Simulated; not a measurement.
# HfF2: the cost of one run

Program: an electronic-structure code. Level of theory: DFT PBE, scalar-relativistic, plane waves, PAW. These are calculated values, not measurements.

2 further runs of the same task are left out: 1 that didn't finish, 1 set aside as unsound or not needed.

**1. The structure to begin with**

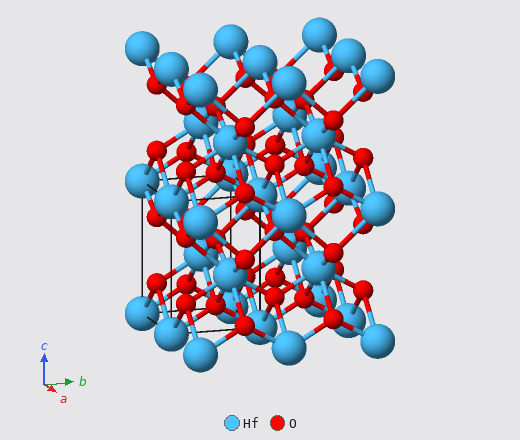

The starting structure, seen slightly off an axis (hafnium blue, oxygen red). 2×2×2 cells are drawn. Atoms on the faces are drawn again on the opposite ones.

As a file:

```
Hf O
1.0
     3.60430    0.00000    0.00000
     0.00000    3.60430    0.00000
     0.00000    0.00000    5.26397
Hf O
2 4
Direct
  0.50000 0.50000 0.50000
  0.00000 0.00000 0.00000
  0.00000 0.50000 0.69325
  0.50000 0.00000 0.80675
  0.50000 0.00000 0.30675
  0.00000 0.50000 0.19325
```

It goes back to an entry of the Materials Project, which need not be the stable form.

This cell was relaxed beforehand with the same method: volume 11.40 Å³/atom, gap on the mesh 4.67 eV.

**2. The substitution O → F**

HfF2 starts from the relaxed positions of HfO2, with all lengths scaled by 0.962, a guess from tabulated radii.

**3. A first look at the start (HfF2)**

File input.yaml:

```yaml
crystal:
  lattice:
    - [3.4677830929, 0.0, 0.0]
    - [0.0, 3.4677830929, 0.0]
    - [0.0, 0.0, 5.0645818738]
  atoms:
    - { symbol: Hf, position: [0.5, 0.5, 0.5] }
    - { symbol: Hf, position: [0.0, 0.0, 0.0] }
    - { symbol: F, position: [0.0, 0.5, 0.6932520948] }
    - { symbol: F, position: [0.5, 0.0, 0.8067479052] }
    - { symbol: F, position: [0.5, 0.0, 0.3067479052] }
    - { symbol: F, position: [0.0, 0.5, 0.1932520948] }
basis:
  ecutwfc: 420
kpoints:
  mp_grid: { grid: [6, 6, 4] }
hamiltonian:
  xc: pbe
scf:
  occupations: { method: gaussian, width: 0.1 }
output:
  forces: true
  stress: true
  eigenvalues: true
```

On the command line:

```sh
$ dft run input.yaml --threads 1 --pin off --max-ram 2560MiB --backend cpu --events-out ev --progress --plain --runs-dir out
```

Q: Estimate wall time and peak memory on 1 thread of Arm Neoverse V2, shared host.

About 4.2 s, with a peak of 0.35 GiB.
